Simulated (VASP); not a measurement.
# MnAs with PBE + D3(BJ) + U: from relaxation to properties, part 4 of 7

How well does PBE + D3(BJ) + U reproduce what experiment finds for MnAs? The cell is relaxed first, and properties follow on it. The start is a cell from a database of measured crystal structures.

VASP 6.6.1; PBE with D3(BJ), DFT+U (Mn d 3 eV), spin-polarised from a ferromagnetic start; plane waves and PAW (Mn_pv, As).

Still holding for the runs below: The magnetic state follows from one typed start and may not be the lowest. The k-mesh is coarse for a metal. A U on the itinerant d states of such a compound is hard to justify; it moves the bands at the Fermi level and favours large moments.

So far, moment of the cell, from the last line of the log (μB): step 2 (relaxing cell and atoms (PBE + D3(BJ) + U)) 7.99; step 3 (second relaxation) 7.99. The relaxed cell has a = 3.762, c = 5.971 Å (conventional setting).

The database entry behind the starting cell differs from later determinations by our own check (0.1 to 0.3 % short, probably kX units), so it need not match the best structure at ambient conditions.

## (5) Band structure (PBE + D3(BJ) + U)

Levels along the symmetry lines show where the bands peak and cross; KPOINTS_OPT computes them in the converged potential.

INCAR reads:

```
SYSTEM = MnAs
PREC = Accurate
ENCUT = 400
EDIFF = 1E-06
NELM = 100
ISMEAR = 0
SIGMA = 0.05
LREAL = .FALSE.
ALGO = Normal
GGA = PE
IVDW = 12
NBANDS = 34
ISPIN = 2
MAGMOM = 4.131 4.131 -0.197 -0.197
LDAU = .TRUE.
LDAUTYPE = 2
LDAUL = 2 -1
LDAUU = 3 0
LDAUJ = 0 0
LDAUPRINT = 1
LASPH = .TRUE.
LMAXMIX = 4
LORBIT = 11
LWAVE = .FALSE.
LCHARG = .FALSE.
KPAR = 4
```

POSCAR reads:

```
MnAs
1.0
    3.7619062128      0.0000000000      0.0000000000
   -1.8809531064      3.2579063469      0.0000000000
    0.0000000000      0.0000000000      5.9710216440
Mn As
2 2
Direct
    0.0000000000      0.0000000000      0.0000000000
    0.0000000000      0.0000000000      0.5000000000
    0.3333333333      0.6666666667      0.2500000000
    0.6666666667      0.3333333333      0.7500000000
```

KPOINTS reads:

```
Automatic mesh
0
Gamma
6 6 4
0 0 0
```

KPOINTS_OPT reads:

```
Line mode
16
Line-mode
Reciprocal
  0.00000000   0.00000000   0.00000000 GAMMA
  0.50000000   0.00000000   0.00000000 M

  0.50000000   0.00000000   0.00000000 M
  0.33333333   0.33333333   0.00000000 K

  0.33333333   0.33333333   0.00000000 K
  0.00000000   0.00000000   0.00000000 GAMMA

  0.00000000   0.00000000   0.00000000 GAMMA
  0.00000000   0.00000000   0.50000000 A

  0.00000000   0.00000000   0.50000000 A
  0.50000000   0.00000000   0.50000000 L

  0.50000000   0.00000000   0.50000000 L
  0.33333333   0.33333333   0.50000000 H

  0.33333333   0.33333333   0.50000000 H
  0.00000000   0.00000000   0.50000000 A

  0.50000000   0.00000000   0.50000000 L
  0.50000000   0.00000000   0.00000000 M

  0.33333333   0.33333333   0.00000000 K
  0.33333333   0.33333333   0.50000000 H
```

PAW data sets: Mn_pv and As (PBE family, release 64).

The run is started by

```bash
$ mpirun -np 4 vasp_std
```

What it wrote:

```text
[... set-up lines as in an earlier step ...]
 entering main loop
       N       E                     dE             d eps       ncg     rms          rms(c)
DAV:   1     0.299536737829E+03    0.29954E+03   -0.16504E+04  3088   0.916E+02
DAV:   2    -0.846978107378E+01   -0.30801E+03   -0.29070E+03  2996   0.294E+02
DAV:   3    -0.255789695464E+02   -0.17109E+02   -0.16833E+02  3374   0.781E+01
DAV:   4    -0.258256567057E+02   -0.24669E+00   -0.24638E+00  3166   0.930E+00
DAV:   5    -0.258288248569E+02   -0.31682E-02   -0.31680E-02  3296   0.111E+00    0.152E+01
DAV:   6    -0.255812864273E+02    0.24754E+00   -0.15602E+01  3096   0.428E+01    0.195E+01
DAV:   7    -0.248143528327E+02    0.76693E+00   -0.36295E+00  3086   0.201E+01    0.736E+00
DAV:   8    -0.248800398325E+02   -0.65687E-01   -0.23283E-01  3180   0.347E+00    0.423E+00
DAV:   9    -0.248574418138E+02    0.22598E-01   -0.63030E-02  3042   0.195E+00    0.151E+00
DAV:  10    -0.248809441258E+02   -0.23502E-01   -0.22205E-02  3074   0.136E+00    0.277E-01
DAV:  11    -0.248817920302E+02   -0.84790E-03   -0.23135E-03  3148   0.308E-01    0.117E-01
DAV:  12    -0.248818956933E+02   -0.10366E-03   -0.21267E-04  3032   0.100E-01    0.613E-02
DAV:  13    -0.248819370525E+02   -0.41359E-04   -0.72857E-05  3060   0.526E-02    0.421E-02
DAV:  14    -0.248819498069E+02   -0.12754E-04   -0.12754E-05  3114   0.264E-02    0.224E-02
DAV:  15    -0.248819521012E+02   -0.22943E-05   -0.31969E-06  2768   0.143E-02    0.469E-03
DAV:  16    -0.248819516398E+02    0.46143E-06   -0.17660E-06  2326   0.667E-03
   1 F= -.26254900E+02 E0= -.26254278E+02  d E =-.124440E-02  mag=     7.9927
 Start KPOINTS_OPT (optional k-point list driver)
k-point batch [1-21\144]
       N       E                     dE             ncg
DAV:   1    -0.291759570044E+04   -0.16324E+05     3112
DAV:   2    -0.930475869438E+04   -0.63872E+04     2956
DAV:   3    -0.964674417044E+04   -0.34199E+03     3412
DAV:   4    -0.965182167901E+04   -0.50775E+01     3110
DAV:   5    -0.965190139219E+04   -0.79713E-01     3372
DAV:   6    -0.965190394104E+04   -0.25489E-02     3174
DAV:   7    -0.965190404141E+04   -0.10037E-03     3390
DAV:   8    -0.965190404571E+04   -0.42949E-05     2466
DAV:   9    -0.965190404590E+04   -0.18977E-06     1968
[...]
k-point batch [127-144\144]
       N       E                     dE             ncg
DAV:   1     0.431052070669E+03   -0.22521E+05     2696
DAV:   2    -0.497936653679E+04   -0.54104E+04     2636
DAV:   3    -0.526415428259E+04   -0.28479E+03     2910
DAV:   4    -0.526810406410E+04   -0.39498E+01     2594
DAV:   5    -0.526816523218E+04   -0.61168E-01     2810
DAV:   6    -0.526816702892E+04   -0.17967E-02     2654
DAV:   7    -0.526816709611E+04   -0.67191E-04     2762
DAV:   8    -0.526816709880E+04   -0.26883E-05     1950
DAV:   9    -0.526816709893E+04   -0.12695E-06     1558
```

Elapsed: 89 s, on 4 MPI ranks of Intel Xeon Platinum 8259CL at 2.50GHz (Skylake/Cascade Lake), shared host; peak memory 1.1 GiB.

Parts of OUTCAR (step 5):

```text
   k-points           NKPTS =     21   k-points in BZ     NKDIM =     21   number of bands    NBANDS=     34

   NELECT =      36.0000    total number of electrons

atom =   1  type =  1  l = 2

 onsite density matrix

spin component  1

  0.9044  0.0000  0.0000  0.0214 -0.0000
  0.0000  0.8861 -0.0000 -0.0000  0.0214
  0.0000 -0.0000  0.9206 -0.0000 -0.0000
  0.0214 -0.0000 -0.0000  0.8861  0.0000
 -0.0000  0.0214 -0.0000  0.0000  0.9044

spin component  2

  0.0763 -0.0000  0.0000 -0.0639  0.0000
 -0.0000  0.1190  0.0000 -0.0000 -0.0639
  0.0000  0.0000  0.0528  0.0000 -0.0000
 -0.0639 -0.0000  0.0000  0.1190 -0.0000
  0.0000 -0.0639 -0.0000 -0.0000  0.0763

 occupancies and eigenvectors

  o =  0.0302  v =  0.0000  0.0000  0.0000  0.0000  0.0000  0.0000 -0.5844 -0.0000  0.0000 -0.8115      0.0000  0.0000  0.0000  0.0000  0.0000  0.0000  0.0000  0.0000  0.0000  0.0000
  o =  0.0302  v =  0.0000  0.0000  0.0000  0.0000  0.0000  0.8115  0.0000  0.0000  0.5844  0.0000      0.0000  0.0000  0.0000  0.0000  0.0000  0.0000  0.0000  0.0000  0.0000  0.0000
  o =  0.0528  v =  0.0000  0.0000  0.0000  0.0000  0.0000 -0.0000  0.0000 -1.0000 -0.0000  0.0000      0.0000  0.0000  0.0000  0.0000  0.0000  0.0000  0.0000  0.0000  0.0000  0.0000
  o =  0.1650  v =  0.0000  0.0000  0.0000  0.0000  0.0000 -0.0000 -0.8115 -0.0000  0.0000  0.5844      0.0000  0.0000  0.0000  0.0000  0.0000  0.0000  0.0000  0.0000  0.0000  0.0000
  o =  0.1650  v =  0.0000  0.0000  0.0000  0.0000  0.0000 -0.5844  0.0000  0.0000  0.8115 -0.0000      0.0000  0.0000  0.0000  0.0000  0.0000  0.0000  0.0000  0.0000  0.0000  0.0000
  o =  0.8720  v =  0.0000  0.8345 -0.0000 -0.0000 -0.5510  0.0000  0.0000  0.0000  0.0000  0.0000      0.0000  0.0000  0.0000  0.0000  0.0000  0.0000  0.0000  0.0000  0.0000  0.0000
  o =  0.8720  v = -0.5510  0.0000  0.0000  0.8345 -0.0000  0.0000  0.0000  0.0000  0.0000  0.0000      0.0000  0.0000  0.0000  0.0000  0.0000  0.0000  0.0000  0.0000  0.0000  0.0000
  o =  0.9185  v =  0.0000  0.5510  0.0000  0.0000  0.8345  0.0000  0.0000  0.0000  0.0000  0.0000      0.0000  0.0000  0.0000  0.0000  0.0000  0.0000  0.0000  0.0000  0.0000  0.0000
  o =  0.9185  v = -0.8345 -0.0000 -0.0000 -0.5510  0.0000  0.0000  0.0000  0.0000  0.0000  0.0000      0.0000  0.0000  0.0000  0.0000  0.0000  0.0000  0.0000  0.0000  0.0000  0.0000
  o =  0.9206  v =  0.0000  0.0000 -1.0000  0.0000  0.0000  0.0000  0.0000  0.0000  0.0000  0.0000      0.0000  0.0000  0.0000  0.0000  0.0000  0.0000  0.0000  0.0000  0.0000  0.0000

atom =   2  type =  1  l = 2

 onsite density matrix

spin component  1

  0.9044 -0.0000  0.0000 -0.0214 -0.0000
 -0.0000  0.8861  0.0000 -0.0000 -0.0214
  0.0000  0.0000  0.9206  0.0000 -0.0000
 -0.0214 -0.0000  0.0000  0.8861 -0.0000
 -0.0000 -0.0214 -0.0000 -0.0000  0.9044

spin component  2

  0.0763  0.0000  0.0000  0.0639  0.0000
  0.0000  0.1190 -0.0000 -0.0000  0.0639
  0.0000 -0.0000  0.0528 -0.0000 -0.0000
  0.0639 -0.0000 -0.0000  0.1190  0.0000
  0.0000  0.0639 -0.0000  0.0000  0.0763

 occupancies and eigenvectors

  o =  0.0302  v =  0.0000  0.0000  0.0000  0.0000  0.0000 -0.0002 -0.5844  0.0000  0.0001  0.8115      0.0000  0.0000  0.0000  0.0000  0.0000  0.0000  0.0000  0.0000  0.0000  0.0000
  o =  0.0302  v =  0.0000  0.0000  0.0000  0.0000  0.0000 -0.8115  0.0001 -0.0000  0.5844 -0.0002      0.0000  0.0000  0.0000  0.0000  0.0000  0.0000  0.0000  0.0000  0.0000  0.0000
  o =  0.0528  v =  0.0000  0.0000  0.0000  0.0000  0.0000 -0.0000 -0.0000 -1.0000  0.0000  0.0000      0.0000  0.0000  0.0000  0.0000  0.0000  0.0000  0.0000  0.0000  0.0000  0.0000
  o =  0.1650  v =  0.0000  0.0000  0.0000  0.0000  0.0000 -0.0000  0.8115 -0.0000 -0.0000  0.5844      0.0000  0.0000  0.0000  0.0000  0.0000  0.0000  0.0000  0.0000  0.0000  0.0000
  o =  0.1650  v =  0.0000  0.0000  0.0000  0.0000  0.0000 -0.5844 -0.0000  0.0000 -0.8115 -0.0000      0.0000  0.0000  0.0000  0.0000  0.0000  0.0000  0.0000  0.0000  0.0000  0.0000
  o =  0.8720  v =  0.0000  0.8345  0.0000 -0.0000  0.5510  0.0000  0.0000  0.0000  0.0000  0.0000      0.0000  0.0000  0.0000  0.0000  0.0000  0.0000  0.0000  0.0000  0.0000  0.0000
  o =  0.8720  v =  0.5510  0.0000 -0.0000  0.8345  0.0000  0.0000  0.0000  0.0000  0.0000  0.0000      0.0000  0.0000  0.0000  0.0000  0.0000  0.0000  0.0000  0.0000  0.0000  0.0000
  o =  0.9185  v =  0.0000 -0.5510  0.0000 -0.0000  0.8345  0.0000  0.0000  0.0000  0.0000  0.0000      0.0000  0.0000  0.0000  0.0000  0.0000  0.0000  0.0000  0.0000  0.0000  0.0000
  o =  0.9185  v = -0.8345  0.0000 -0.0000  0.5510  0.0000  0.0000  0.0000  0.0000  0.0000  0.0000      0.0000  0.0000  0.0000  0.0000  0.0000  0.0000  0.0000  0.0000  0.0000  0.0000
  o =  0.9206  v =  0.0000 -0.0000 -1.0000 -0.0000  0.0000  0.0000  0.0000  0.0000  0.0000  0.0000      0.0000  0.0000  0.0000  0.0000  0.0000  0.0000  0.0000  0.0000  0.0000  0.0000

 E-fermi :   6.2656

 k-point     2 :       0.1667    0.0000    0.0000
  band No.  band energies     occupation
    ...
     17       2.3139      1.00000
     18       2.3986      1.00000
     19       3.4712      1.00000
     20       4.8944      1.00000
     21       6.1143      0.99999
     22       6.6828      0.00000
     23       7.5835      0.00000
     24       8.3800      0.00000
     25      11.0042      0.00000
     26      11.7948      0.00000
    ...

 k-point     3 :       0.3333   -0.0000    0.0000
  band No.  band energies     occupation
    ...
     18       2.3839      1.00000
     19       3.1276      1.00000
     20       3.3681      1.00000
     21       4.8294      1.00000
     22       4.9588      1.00000
     23       7.0463      0.00000
     24       8.4409      0.00000
     25      10.4705      0.00000
     26      11.0872      0.00000
     27      11.1624      0.00000
    ...

 Edisp (eV)   -1.37295

  Total      -0.00113    -0.00113    -0.00711     0.00000    -0.00000     0.00000
  in kB      -0.02467    -0.02467    -0.15566     0.00000    -0.00000     0.00000
  external pressure =       -0.07 kB  Pullay stress =        0.00 kB

 POSITION                                       TOTAL-FORCE (eV/Angst)
 -----------------------------------------------------------------------------------
      0.00000      0.00000      0.00000         0.000000      0.000000      0.000000
      0.00000      0.00000      2.98551         0.000000      0.000000      0.000000
     -0.00000      2.17194      1.49276         0.000000      0.000000      0.000000
      1.88095      1.08597      4.47827        -0.000000     -0.000000      0.000000
 -----------------------------------------------------------------------------------
    total drift:                               -0.000000      0.000000     -0.000000

  FREE ENERGIE OF THE ION-ELECTRON SYSTEM (eV)
  ---------------------------------------------------
  free  energy   TOTEN  =       -26.2549002994 eV

  energy  without entropy=      -26.2536558980  energy(sigma->0) =      -26.25427810

[... 11 parts as in an earlier step ...]

[... 11 further parts left out ...]
```

Spin-orbit coupling is off here; it would split degenerate levels.

Numbers from this step:

- bands: 34
- pressure: -0.006833 GPa

Spin up. Electronic bands along the path, in eV, zero at the Fermi level; # counts the bands kept:

| point | #11 | #12 | #13 | #14 | #15 | #16 | #17 | #18 |
| --- | --- | --- | --- | --- | --- | --- | --- | --- |
| Γ | -2.77 | 0.58 | 0.58 | 1.12 | 2.03 | 2.03 | 3.60 | 3.95 |
| M | -3.75 | -3.24 | -2.31 | -1.87 | -0.18 | 2.19 | 4.11 | 4.19 |
| K | -3.78 | -2.93 | -1.25 | -1.25 | -1.00 | -1.00 | 1.91 | 8.09 |
| Γ | -2.77 | 0.58 | 0.58 | 1.12 | 2.03 | 2.03 | 3.60 | 3.95 |
| A | -2.11 | -2.11 | 1.46 | 1.46 | 1.46 | 1.46 | 4.79 | 4.79 |
| L | -3.67 | -3.67 | -0.12 | -0.12 | 0.32 | 0.32 | 3.35 | 3.35 |
| H | -3.39 | -3.39 | -2.85 | -2.85 | 1.77 | 1.77 | 4.79 | 4.79 |
| A | -2.11 | -2.11 | 1.46 | 1.46 | 1.46 | 1.46 | 4.79 | 4.79 |
| jump to L | -3.67 | -3.67 | -0.12 | -0.12 | 0.32 | 0.32 | 3.35 | 3.35 |
| M | -3.75 | -3.24 | -2.31 | -1.87 | -0.18 | 2.19 | 4.11 | 4.19 |
| jump to K | -3.78 | -2.93 | -1.25 | -1.25 | -1.00 | -1.00 | 1.91 | 8.09 |
| H | -3.39 | -3.39 | -2.85 | -2.85 | 1.77 | 1.77 | 4.79 | 4.79 |

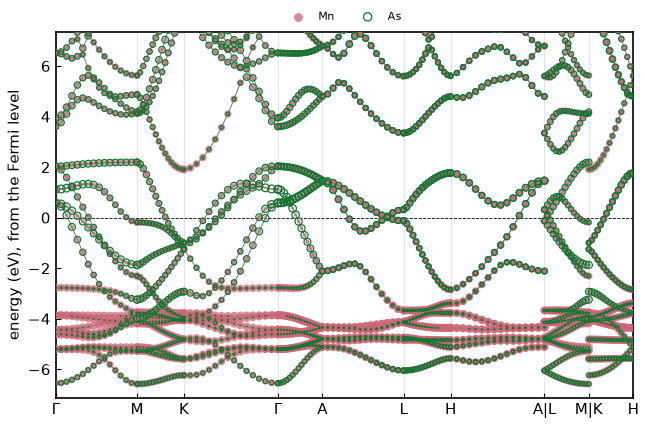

Electronic bands along the path; dots are coloured as in the legend, and their area grows with the weight.

Spin down. The electronic bands at the labelled points (eV, zero at the Fermi level; # counts the bands kept):

| point | #3 | #4 | #5 | #6 | #7 | #8 | #9 | #10 |
| --- | --- | --- | --- | --- | --- | --- | --- | --- |
| Γ | -2.11 | 0.17 | 0.42 | 0.42 | 0.86 | 1.09 | 1.09 | 1.11 |
| M | -3.19 | -2.73 | -2.09 | -1.89 | -0.18 | 1.59 | 1.66 | 2.13 |
| K | -3.88 | -2.82 | -2.74 | -2.74 | 1.39 | 1.88 | 1.88 | 1.88 |
| Γ | -2.11 | 0.17 | 0.42 | 0.42 | 0.86 | 1.09 | 1.09 | 1.11 |
| A | -1.35 | -1.35 | -1.35 | -1.35 | 1.64 | 1.64 | 1.64 | 1.64 |
| L | -2.07 | -2.07 | -1.98 | -1.98 | 0.91 | 0.91 | 2.21 | 2.21 |
| H | -4.30 | -4.30 | -1.81 | -1.81 | 1.53 | 1.53 | 1.87 | 1.87 |
| A | -1.35 | -1.35 | -1.35 | -1.35 | 1.64 | 1.64 | 1.64 | 1.64 |
| jump to L | -2.07 | -2.07 | -1.98 | -1.98 | 0.91 | 0.91 | 2.21 | 2.21 |
| M | -3.19 | -2.73 | -2.09 | -1.89 | -0.18 | 1.59 | 1.66 | 2.13 |
| jump to K | -3.88 | -2.82 | -2.74 | -2.74 | 1.39 | 1.88 | 1.88 | 1.88 |
| H | -4.30 | -4.30 | -1.81 | -1.81 | 1.53 | 1.53 | 1.87 | 1.87 |

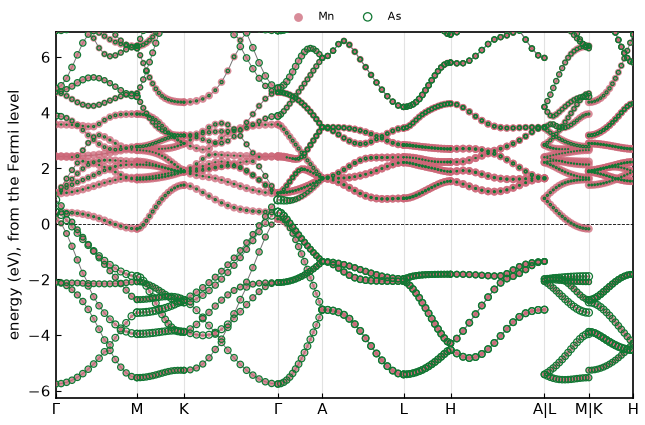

Electronic bands along the path; dots are coloured as in the legend, and their area grows with the weight.

There is no gap at this level.

(Continued in part 5 of 7.)

[Lines on the potential files, build, host, timing and source positions are cut from VASP's logs without a mark.]

[Logs are printed without paths, hosts, clocks, repeated set-up lines and the standing remarks that a program may print on its own settings, such as how far it seeks lower states.]

[Hosts, paths, dates, database ids (printed as entryN), source tags and the programs' standing remarks are cut or masked in the printed files.]

[A measured line is paired with the nearest computed mode of its activity, which favours agreement.]

[In band tables of VASP the shares of atoms and orbitals are scaled to a sum of 1 inside the atoms' spheres.]
